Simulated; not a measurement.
# Cs₂SnI₄: electron bands

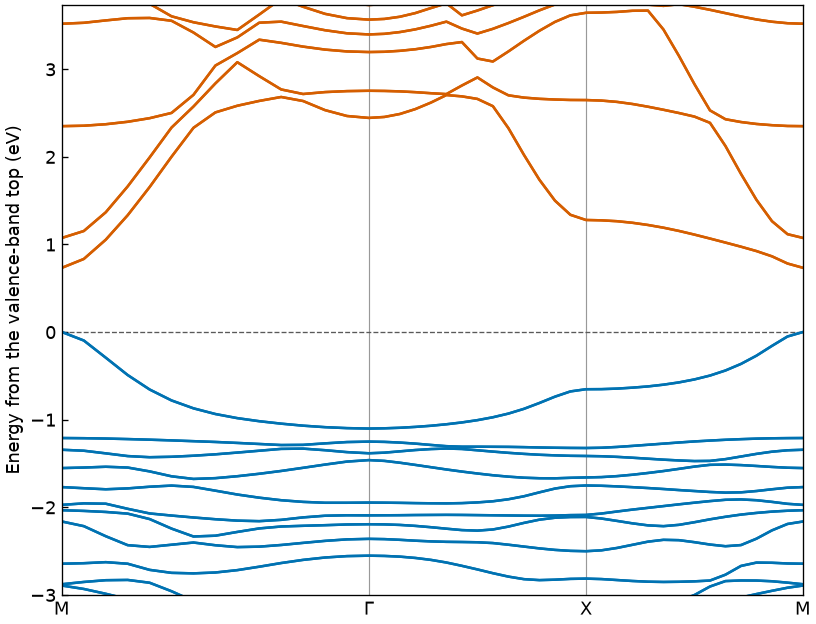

A single layer of Cs₂SnI₄ with a square cell, 6.4 Å from its lowest to its highest nuclei, with a = 6.206 Å in the plane. The plot shows bands calculated with the PBE functional and spin–orbit coupling (a plane-wave cutoff of 420 eV and 6 × 6 × 1 k-points). Zero is the top of the valence band.

Both band edges lie at M on this path. The gap is 0.73 eV and direct on this path, to within 0.01 eV. PBE as a rule gives too small a gap, so the measured one is probably larger.

| point | highest filled (eV) | lowest empty (eV) | difference (eV) |
| --- | --- | --- | --- |
| M | 0.00 | 0.73 | 0.73 |
| Γ | −1.10 | 2.44 | 3.55 |
| X | −0.65 | 1.28 | 1.93 |

The run (SCF and bands, PBE, spin-orbit, Cs2SnI4, 7 atoms, k-mesh 6×6×1, cutoff 420 eV) took 8.4 min on 4 threads of Intel Xeon at 2.70GHz, shared host.
